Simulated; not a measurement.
# Mode Grüneisen parameters of KBr

KBr (space group Fm3̄m, No. 225), a = 6.372 Å. Phonons computed with LDA from force constants that density-functional perturbation theory gave on 4 × 4 × 4 wavevectors (a plane-wave cutoff of 420 eV and 8 × 8 × 8 k-points).

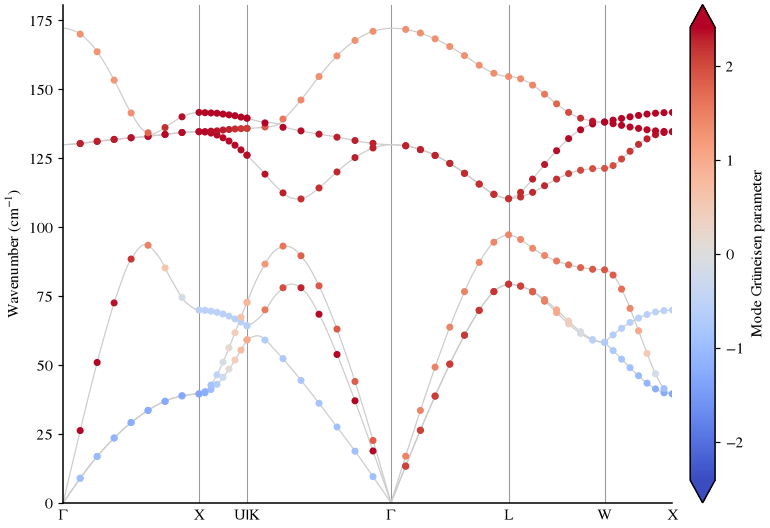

The Grüneisen parameter of a mode, −d ln ω / d ln V, tells how its frequency responds to a change of volume; here it comes from phonons at 98.5 and 101.5 % of the volume. Apart from Γ itself it runs on this path from −1.31 (between X and Γ, about 12 % of the way from X, 38.8 cm⁻¹) to 2.44 (between Γ and K, about 25 % of the way from Γ, 37.0 cm⁻¹). 23 % of the points are negative: these modes stiffen as the crystal expands, and where they dominate, at low temperature, they can make it contract on heating.

Run time: 51 s on 4 threads of Intel Xeon Platinum 8488C (Sapphire Rapids), shared host (DFPT phonons, LDA, KBr, 2 atoms, k-mesh 8×8×8, cutoff 420 eV, q-mesh 4×4×4).
